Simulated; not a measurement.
**Fe(3-CNacac)3 (C18H18FeN3O6) (doublet): a spread of methods and bases**

How do the results and run time of Fe(3-CNacac)3 (C18H18FeN3O6) (doublet) respond when the settings are drawn wide?

The runs use an electronic-structure code, Gaussian basis; the settings change from run to run.

1 further run of the same task is left out (it didn't finish).

## (1) The geometry

An earlier PBE-D4/def2-SVP relaxation fixed the geometry.

46 atoms, charge 0, spin multiplicity 2.

Atoms are counted from 1 here; the program's logs count them from 0.

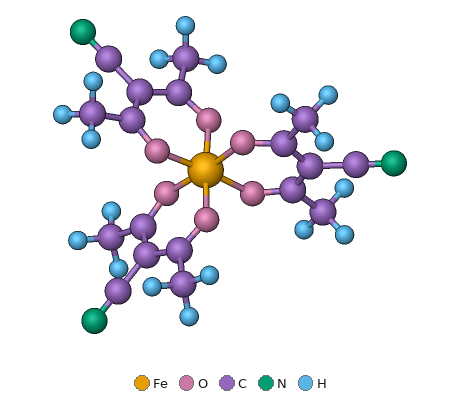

The structure; iron amber, oxygen pink, carbon purple, nitrogen teal, hydrogen blue.

As a file:

```
Fe   -0.1267    0.1276    0.0030
O    -0.1974    0.2799    1.8886
C     0.7786    0.0674    2.6761
C     0.4645    0.0796    4.1489
C     2.1305   -0.1479    2.2423
C     3.1265   -0.3782    3.2374
N     3.9465   -0.5737    4.0582
C     2.5521   -0.0421    0.8800
C     4.0164   -0.1363    0.5403
O     1.7613    0.1516   -0.1042
H     0.7559   -0.8850    4.6123
H     1.0471    0.8669    4.6693
H    -0.6162    0.2532    4.2948
H     4.4452   -1.0840    0.9245
H     4.1464   -0.0806   -0.5547
H     4.5831    0.6844    1.0258
O    -2.0315   -0.0060    0.0158
C    -2.8662    0.9494   -0.0768
C    -4.3218    0.5610   -0.0523
C    -2.5077    2.3302   -0.1965
C    -3.5526    3.2961   -0.2914
N    -4.4147    4.0933   -0.3698
C    -1.1514    2.7903   -0.2167
C    -0.8713    4.2661   -0.3343
O    -0.1337    2.0323   -0.1392
H    -4.8285    1.0237    0.8191
H    -4.8422    0.9397   -0.9550
H    -4.4124   -0.5379    0.0049
H    -1.3719    4.8248    0.4820
H     0.2183    4.4415   -0.3013
H    -1.2853    4.6612   -1.2844
O    -0.0228   -1.7450    0.2448
C     0.2814   -2.5843   -0.6685
C     0.4487   -4.0128   -0.2214
C     0.4432   -2.2484   -2.0493
C     0.7975   -3.2910   -2.9565
N     1.0950   -4.1490   -3.7045
C     0.1735   -0.9458   -2.5899
C     0.2390   -0.7322   -4.0793
O    -0.1488    0.0656   -1.8885
H    -0.3156   -4.6611   -0.6973
H     1.4357   -4.4081   -0.5359
H     0.3510   -4.0703    0.8770
H    -0.4770   -1.3972   -4.6041
H     0.0111    0.3230   -4.3116
H     1.2471   -0.9919   -4.4618
```

## (2) wB97X/pcseg-2

Set apart from the defaults: restricted open-shell orbitals, density fitting with def2-universal-jkfit, relativity set to none.

The input, in.yaml:

```yaml
crystal:
  periodic: [false, false, false]
  atoms:
    - {symbol: Fe, position_ang: [-0.126687, 0.127584, 0.003014]}
    - {symbol: O, position_ang: [-0.197381, 0.279871, 1.888575]}
    - {symbol: C, position_ang: [0.778561, 0.067387, 2.676088]}
    - {symbol: C, position_ang: [0.464481, 0.079602, 4.148859]}
    - {symbol: C, position_ang: [2.130547, -0.147948, 2.242288]}
    - {symbol: C, position_ang: [3.126512, -0.378234, 3.237437]}
    - {symbol: N, position_ang: [3.946518, -0.573700, 4.058223]}
    - {symbol: C, position_ang: [2.552090, -0.042081, 0.879967]}
    - {symbol: C, position_ang: [4.016449, -0.136328, 0.540300]}
    - {symbol: O, position_ang: [1.761279, 0.151573, -0.104214]}
    - {symbol: H, position_ang: [0.755906, -0.885009, 4.612340]}
    - {symbol: H, position_ang: [1.047090, 0.866914, 4.669341]}
    - {symbol: H, position_ang: [-0.616201, 0.253214, 4.294824]}
    - {symbol: H, position_ang: [4.445168, -1.083973, 0.924533]}
    - {symbol: H, position_ang: [4.146438, -0.080566, -0.554746]}
    - {symbol: H, position_ang: [4.583079, 0.684394, 1.025810]}
    - {symbol: O, position_ang: [-2.031502, -0.006004, 0.015850]}
    - {symbol: C, position_ang: [-2.866186, 0.949445, -0.076808]}
    - {symbol: C, position_ang: [-4.321823, 0.560954, -0.052286]}
    - {symbol: C, position_ang: [-2.507699, 2.330190, -0.196515]}
    - {symbol: C, position_ang: [-3.552580, 3.296149, -0.291362]}
    - {symbol: N, position_ang: [-4.414690, 4.093326, -0.369836]}
    - {symbol: C, position_ang: [-1.151360, 2.790296, -0.216736]}
    - {symbol: C, position_ang: [-0.871259, 4.266080, -0.334343]}
    - {symbol: O, position_ang: [-0.133726, 2.032280, -0.139224]}
    - {symbol: H, position_ang: [-4.828518, 1.023715, 0.819114]}
    - {symbol: H, position_ang: [-4.842194, 0.939674, -0.954984]}
    - {symbol: H, position_ang: [-4.412369, -0.537923, 0.004903]}
    - {symbol: H, position_ang: [-1.371852, 4.824772, 0.482030]}
    - {symbol: H, position_ang: [0.218284, 4.441472, -0.301274]}
    - {symbol: H, position_ang: [-1.285344, 4.661173, -1.284420]}
    - {symbol: O, position_ang: [-0.022774, -1.744992, 0.244810]}
    - {symbol: C, position_ang: [0.281389, -2.584265, -0.668452]}
    - {symbol: C, position_ang: [0.448657, -4.012841, -0.221366]}
    - {symbol: C, position_ang: [0.443186, -2.248356, -2.049341]}
    - {symbol: C, position_ang: [0.797546, -3.290975, -2.956508]}
    - {symbol: N, position_ang: [1.095014, -4.149030, -3.704536]}
    - {symbol: C, position_ang: [0.173491, -0.945762, -2.589945]}
    - {symbol: C, position_ang: [0.238966, -0.732196, -4.079299]}
    - {symbol: O, position_ang: [-0.148814, 0.065610, -1.888495]}
    - {symbol: H, position_ang: [-0.315614, -4.661112, -0.697252]}
    - {symbol: H, position_ang: [1.435670, -4.408070, -0.535864]}
    - {symbol: H, position_ang: [0.351006, -4.070260, 0.877005]}
    - {symbol: H, position_ang: [-0.476991, -1.397178, -4.604100]}
    - {symbol: H, position_ang: [0.011129, 0.323010, -4.311571]}
    - {symbol: H, position_ang: [1.247128, -0.991892, -4.461844]}
basis:
  gaussian: {orbitals: pcseg-2, fitting: {mean_field: def2-universal-jkfit}}
magnetization: {spin_polarized: false, initial_magnetization: 1}
hamiltonian: {xc: {name: wB97X}, pseudopotentials: {relativity: none}}
scf: {omitted_lower_state_checks: [starts]}
```

Started as:

```console
dft run in.yaml --threads 2 --pin off --events-out ev --progress --plain --max-ram 22528MiB --backend cuda --devices 0, --max-vram 18GiB
```

The log of the run, shortened:

```text
Functional definition: wB97X
  name "wB97X"
  cite "Chai & Head-Gordon, J. Chem. Phys. 128, 084106 (2008) doi:10.1063/1.2834918"
  cite "Becke, J. Chem. Phys. 107, 8554 (1997) doi:10.1063/1.475007"
[...]
  # The coefficients of nought are those of the uniform gas.
[...]
      + exact_x_lr(omega)
[...]
      + integral(e_c_pw_opposite_spin*poly(b97_u_opposite, 1, cos1, cos2, cos3, cos4))
[...]
2631 factors; integrals over basis functions are off by at most 1.0e0 eV
2631 factors; integrals over basis functions are off by at most 6.6e-7 eV
[...]
mean field -70106.37822863 eV, -2576.3618800921 hartree, gradient 1.1e-5 eV, S^2 0.750000; 0 other end points of the search recorded, 0 dependent functions left out
reference -70106.37813737 eV, -2576.3618767385 hartree; 111, 110 occupied and 1007, 1008 virtual orbitals, 2631 factors
Total energy: -70106.37813737 eV, -2576.3618767385 hartree
Checks for a lower state left out: starts
```

Run time: 46 s. Hardware: 1 × H100 (card shared with other runs) with 2 threads of AMD EPYC 7R13, shared host; peak host memory 2.3 GiB.

## (3) BHLYP/def2-TZVP

This run has restricted open-shell orbitals, atoms shaken by 0.15 Å, density fitting with def2-universal-jkfit, the search for lower states set to light.

The input, in.yaml:

```yaml
crystal:
  periodic: [false, false, false]
  atoms:
    - {symbol: Fe, position_ang: [-0.184861, 0.275182, -0.047616]}
    - {symbol: O, position_ang: [-0.015854, 0.121683, 1.820344]}
    - {symbol: C, position_ang: [0.958670, 0.025118, 2.649788]}
    - {symbol: C, position_ang: [0.606273, 0.149168, 4.085364]}
    - {symbol: C, position_ang: [1.880216, -0.286884, 2.053029]}
    - {symbol: C, position_ang: [3.036497, -0.386740, 3.133360]}
    - {symbol: N, position_ang: [3.932354, -0.517896, 3.865694]}
    - {symbol: C, position_ang: [2.836937, -0.056046, 1.119204]}
    - {symbol: C, position_ang: [4.149824, -0.264168, 0.851624]}
    - {symbol: O, position_ang: [1.796097, 0.290083, 0.036411]}
    - {symbol: H, position_ang: [0.851350, -0.929334, 4.606144]}
    - {symbol: H, position_ang: [1.189768, 0.693467, 4.796237]}
    - {symbol: H, position_ang: [-0.512061, 0.309514, 4.198305]}
    - {symbol: H, position_ang: [4.400814, -1.123608, 0.866196]}
    - {symbol: H, position_ang: [4.208493, -0.034873, -0.780669]}
    - {symbol: H, position_ang: [4.560041, 0.776728, 1.195480]}
    - {symbol: O, position_ang: [-2.109086, 0.184337, 0.202072]}
    - {symbol: C, position_ang: [-2.896896, 0.793062, 0.227922]}
    - {symbol: C, position_ang: [-4.140222, 0.709884, -0.324036]}
    - {symbol: C, position_ang: [-2.524723, 2.445138, -0.122382]}
    - {symbol: C, position_ang: [-3.513299, 3.185681, -0.469806]}
    - {symbol: N, position_ang: [-4.558448, 4.337856, -0.550672]}
    - {symbol: C, position_ang: [-1.195072, 2.689075, -0.290195]}
    - {symbol: C, position_ang: [-0.629316, 4.217464, -0.351075]}
    - {symbol: O, position_ang: [-0.156103, 2.054111, -0.256609]}
    - {symbol: H, position_ang: [-5.008544, 1.013089, 0.916983]}
    - {symbol: H, position_ang: [-4.603074, 0.934422, -1.054468]}
    - {symbol: H, position_ang: [-4.435080, -0.495300, -0.129805]}
    - {symbol: H, position_ang: [-1.336558, 4.862963, 0.554121]}
    - {symbol: H, position_ang: [0.260970, 4.391601, -0.580195]}
    - {symbol: H, position_ang: [-1.060757, 4.678821, -1.152903]}
    - {symbol: O, position_ang: [-0.051869, -1.527205, 0.264248]}
    - {symbol: C, position_ang: [0.167693, -2.561430, -0.520836]}
    - {symbol: C, position_ang: [0.367020, -3.886376, -0.014323]}
    - {symbol: C, position_ang: [0.442356, -2.459407, -1.777290]}
    - {symbol: C, position_ang: [0.876226, -3.283159, -2.898731]}
    - {symbol: N, position_ang: [1.293214, -4.149998, -3.927138]}
    - {symbol: C, position_ang: [0.135275, -0.684910, -2.683852]}
    - {symbol: C, position_ang: [0.276673, -0.627687, -3.836189]}
    - {symbol: O, position_ang: [-0.206037, -0.072679, -1.838820]}
    - {symbol: H, position_ang: [-0.188061, -4.424942, -1.091183]}
    - {symbol: H, position_ang: [1.398351, -4.670766, -0.384066]}
    - {symbol: H, position_ang: [0.443081, -4.151615, 0.738858]}
    - {symbol: H, position_ang: [-0.819735, -1.264646, -4.511333]}
    - {symbol: H, position_ang: [-0.290729, 0.373386, -4.307516]}
    - {symbol: H, position_ang: [1.218170, -1.182511, -4.447314]}
basis:
  gaussian: {orbitals: def2-TZVP, fitting: {mean_field: def2-universal-jkfit}}
magnetization: {spin_polarized: false, initial_magnetization: 1}
hamiltonian: {xc: {name: BHLYP}}
scf: {lower_state_search: light}
output: {forces: true}
```

Launched as before.

The log of the run:

```text
Functional definition: BHLYP
  name "BHLYP"
  cite "Becke, J. Chem. Phys. 98, 1372 (1993) doi:10.1063/1.464304"
  cite "Becke, Phys. Rev. A 38, 3098 (1988) doi:10.1103/PhysRevA.38.3098"
  cite "Lee, Yang & Parr, Phys. Rev. B 37, 785 (1988) doi:10.1103/PhysRevB.37.785"
  parameter a = 0.5
  exchange = (1 - a)*b88_x + a*exact_x
  correlation = lyp_c
2631 factors; integrals over basis functions are off by at most 8.7e-1 eV
mean field evaluation 1: about -70009.9589 eV, gradient 1.3e2 eV
mean field evaluation 2: about -70009.9540 eV, gradient 1.3e2 eV
mean field evaluation 4: about -69892.6726 eV, gradient 3.2e2 eV
mean field evaluation 8: about -70044.4867 eV, gradient 2.2e1 eV
mean field evaluation 16: about -70045.4869 eV, gradient 1.1e1 eV
mean field evaluation 32: about -70045.5744 eV, gradient 3.9e0 eV
mean field evaluation 64: about -70042.8731 eV, gradient 2.2e1 eV
mean field evaluation 96: about -70046.3179 eV, gradient 2.8e-1 eV
mean field -70046.35998782 eV, -2574.1562504242 hartree, gradient 1.7e-6 eV, S^2 0.750000; 8 other end points of the search recorded, 0 dependent functions left out
the calculation of the forces begins
reference -70046.36040144 eV, -2574.1562656245 hartree; 111, 110 occupied and 879, 880 virtual orbitals, 2631 factors
Total energy: -70046.36040144 eV, -2574.1562656245 hartree
Atom 0 at    -0.184861     0.275182    -0.047616 Å, force     3.618425    -2.758757     3.631181 eV/Å
Atom 1 at    -0.015854     0.121683     1.820344 Å, force    -3.499968     2.777946     1.803859 eV/Å
Atom 2 at     0.958670     0.025118     2.649788 Å, force   -20.430589     5.441372     6.566773 eV/Å
Atom 3 at     0.606273     0.149168     4.085364 Å, force    -1.287749    -3.848955     2.040424 eV/Å
Atom 4 at     1.880216    -0.286884     2.053029 Å, force    26.814988    -5.920863    -2.042471 eV/Å
Atom 5 at     3.036497    -0.386740     3.133360 Å, force     1.868178    -1.617534     3.474929 eV/Å
Atom 6 at     3.932354    -0.517896     3.865694 Å, force    -2.071968     0.465430    -1.778843 eV/Å
Atom 7 at     2.836937    -0.056046     1.119204 Å, force   -13.751883     0.811902    -8.306077 eV/Å
Atom 8 at     4.149824    -0.264168     0.851624 Å, force    -0.822387    14.234636    -6.008899 eV/Å
Atom 9 at     1.796097     0.290083     0.036411 Å, force     5.175846     0.104480     0.508576 eV/Å
Atom 10 at     0.851350    -0.929334     4.606144 Å, force    -0.932523     2.283946    -1.626422 eV/Å
Atom 11 at     1.189768     0.693467     4.796237 Å, force     0.381247     1.135120    -0.531517 eV/Å
Atom 12 at    -0.512061     0.309514     4.198305 Å, force     1.845110    -0.011684    -0.237175 eV/Å
Atom 13 at     4.400814    -1.123608     0.866196 Å, force     4.544872   -10.483705     1.348928 eV/Å
Atom 14 at     4.208493    -0.034873    -0.780669 Å, force    -0.304715    -0.543846     4.580679 eV/Å
Atom 15 at     4.560041     0.776728     1.195480 Å, force     0.799674    -2.858431    -0.366028 eV/Å
Atom 16 at    -2.109086     0.184337     0.202072 Å, force    26.712801   -23.149513     0.973044 eV/Å
Atom 17 at    -2.896896     0.793062     0.227922 Å, force   -21.800276    26.875157    -4.151743 eV/Å
Atom 18 at    -4.140222     0.709884    -0.324036 Å, force    -4.004945   -10.266063    15.474861 eV/Å
Atom 19 at    -2.524723     2.445138    -0.122382 Å, force     2.174044    -4.822132     1.829540 eV/Å
Atom 20 at    -3.513299     3.185681    -0.469806 Å, force   -11.786845    13.861537    -0.724331 eV/Å
Atom 21 at    -4.558448     4.337856    -0.550672 Å, force     9.195051   -10.486118     0.324929 eV/Å
Atom 22 at    -1.195072     2.689075    -0.290195 Å, force     1.689968     7.773963     0.340981 eV/Å
Atom 23 at    -0.629316     4.217464    -0.351075 Å, force   -12.230781    -0.939401     4.409035 eV/Å
Atom 24 at    -0.156103     2.054111    -0.256609 Å, force     1.136372    -3.144220     0.138471 eV/Å
Atom 25 at    -5.008544     1.013089     0.916983 Å, force     2.423617    -0.279869    -3.870099 eV/Å
Atom 26 at    -4.603074     0.934422    -1.054468 Å, force    -4.914101     4.304807    -9.461163 eV/Å
Atom 27 at    -4.435080    -0.495300    -0.129805 Å, force     0.726661     2.730156    -1.105034 eV/Å
Atom 28 at    -1.336558     4.862963     0.554121 Å, force     3.167823    -1.945053    -2.462804 eV/Å
Atom 29 at     0.260970     4.391601    -0.580195 Å, force     8.103738     0.544319    -0.121418 eV/Å
Atom 30 at    -1.060757     4.678821    -1.152903 Å, force    -1.908531     1.075175    -2.288722 eV/Å
Atom 31 at    -0.051869    -1.527205     0.264248 Å, force    -0.806303    -3.472335    -0.878268 eV/Å
Atom 32 at     0.167693    -2.561430    -0.520836 Å, force     1.753769     2.215424     3.292241 eV/Å
Atom 33 at     0.367020    -3.886376    -0.014323 Å, force     0.081221     1.499747   -26.456285 eV/Å
Atom 34 at     0.442356    -2.459407    -1.777290 Å, force     1.634197     2.459938   -10.465948 eV/Å
Atom 35 at     0.876226    -3.283159    -2.898731 Å, force     3.017060    -7.986966    -6.687043 eV/Å
Atom 36 at     1.293214    -4.149998    -3.927138 Å, force    -4.312736     9.260374    10.409173 eV/Å
Atom 37 at     0.135275    -0.684910    -2.683852 Å, force     1.922060   -12.431252    14.956187 eV/Å
Atom 38 at     0.276673    -0.627687    -3.836189 Å, force    -1.064951     0.617916   -26.820782 eV/Å
Atom 39 at    -0.206037    -0.072679    -1.838820 Å, force    -4.558152     9.183800     6.864655 eV/Å
Atom 40 at    -0.188061    -4.424942    -1.091183 Å, force     0.519954     0.129376     4.729806 eV/Å
Atom 41 at     1.398351    -4.670766    -0.384066 Å, force    -1.937360     3.463231     0.508861 eV/Å
Atom 42 at     0.443081    -4.151615     0.738858 Å, force    -0.236957    -7.437070    22.557981 eV/Å
Atom 43 at    -0.819735    -1.264646    -4.511333 Å, force     3.471718     1.055332     2.586467 eV/Å
Atom 44 at    -0.290729     0.373386    -4.307516 Å, force     2.754360    -1.782660     1.029909 eV/Å
Atom 45 at     1.218170    -1.182511    -4.447314 Å, force    -2.869031     1.881343     2.009584 eV/Å
Dipole moment:     0.342989    -0.313214    -0.107625 e Å
```

Run time: 68 s. Hardware: 1 × H100 (card shared with other runs) with 2 threads of AMD EPYC 7R13, shared host; peak host memory 2.4 GiB.

Largest force 35.361 eV/Å, dipole 2.29 D.

(Part 1 of 2 ends here.)
